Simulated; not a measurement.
# How the lattice of HfS₂ takes up heat

HfS₂ in the trigonal space group P3̄m1; a = 3.549 Å and c = 5.675 Å. The phonons behind the curve were computed with LDA from force constants that density-functional perturbation theory gave on 3 × 3 × 2 wavevectors.

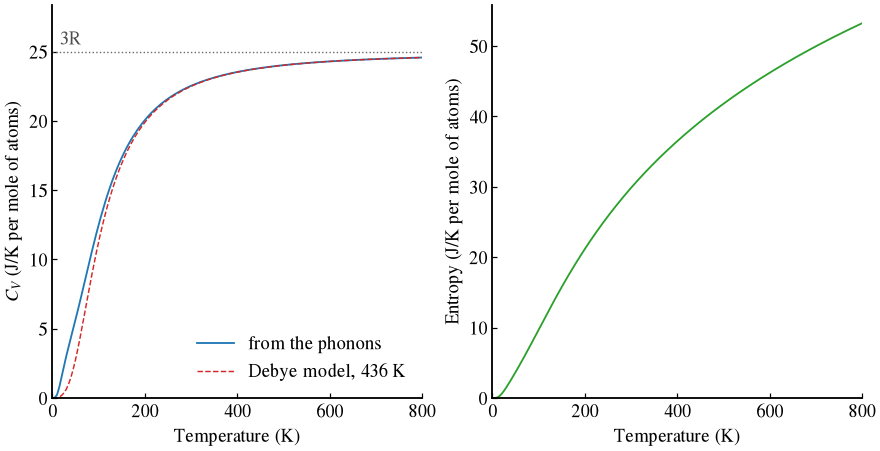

At 300 K the heat capacity is 22.5 J/K per mole of atoms, 90 % of the classical 3R = 24.9. It passes half of the classical value at 100 K. The highest phonon frequency is 346 cm⁻¹, which corresponds to 497 K: far below that temperature the stiffest modes are hardly excited. The dashed line is a Debye model with 436 K, taken from the second moment of the spectrum. It departs most near 45 K, where it is 2.9 J/K lower than the sum over the computed modes. The vibrational entropy at 300 K is 29.8 J/K per mole of atoms. The calculation is harmonic and at constant volume, so a measured heat capacity at constant pressure lies somewhat higher at high temperature.

Measured cost: 6.6 min on 4 threads of Intel Xeon Platinum 8259CL at 2.50GHz (Skylake/Cascade Lake), shared host (DFPT phonons, LDA, HfS2, 3 atoms, k-mesh 9×9×6, cutoff 789.1 eV, q-mesh 3×3×2).
